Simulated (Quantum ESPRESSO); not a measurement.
# Vibrational modes of CO₂

CO₂ (space group Cmce, No. 64); a = 5.112 Å, b = 4.628 Å and c = 6.202 Å. The arrows show how the atoms move in two of the vibrations at the zone centre; half a period later all arrows turn round. Modes computed with LDA in Quantum ESPRESSO (a plane-wave cutoff of 612 eV and 8 × 8 × 4 k-points), at the computed lattice constants.

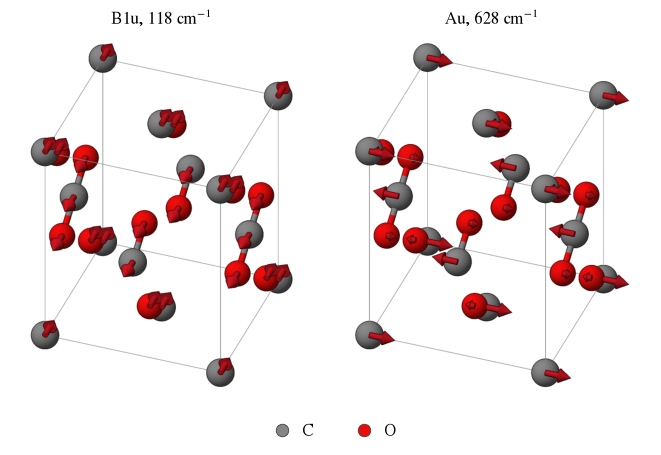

- The B1u mode at 118 cm⁻¹: O has 73 % of the kinetic energy.
- The Au mode at 628 cm⁻¹: C has 73 % of the kinetic energy. It absorbs no infrared light.

The structure is taken as given: this run doesn't tell whether it is the form that the compound takes at room conditions.

Wall times in the study that this comes from, which may hold more runs than are used here (LDA, CO2, 6 atoms, k-mesh 8×8×4, cutoff 45 Ry), on shared hosts:

| program | run | hardware | wall time |
| --- | --- | --- | --- |
| Quantum ESPRESSO's pw.x | SCF | 4 MPI ranks of Arm Neoverse V2 | 21 s |
| Quantum ESPRESSO's ph.x | phonons by linear response | 4 MPI ranks of Arm Neoverse V2 | 11 min |
| Quantum ESPRESSO's dynmat.x | zone-centre modes, IR and Raman | 1 thread of Arm Neoverse V2 | 0.47 s |

Each time is that of one step. Some steps read the files of earlier runs, which need not all be listed here.

[This study's Quantum ESPRESSO runs used version 7.5.]
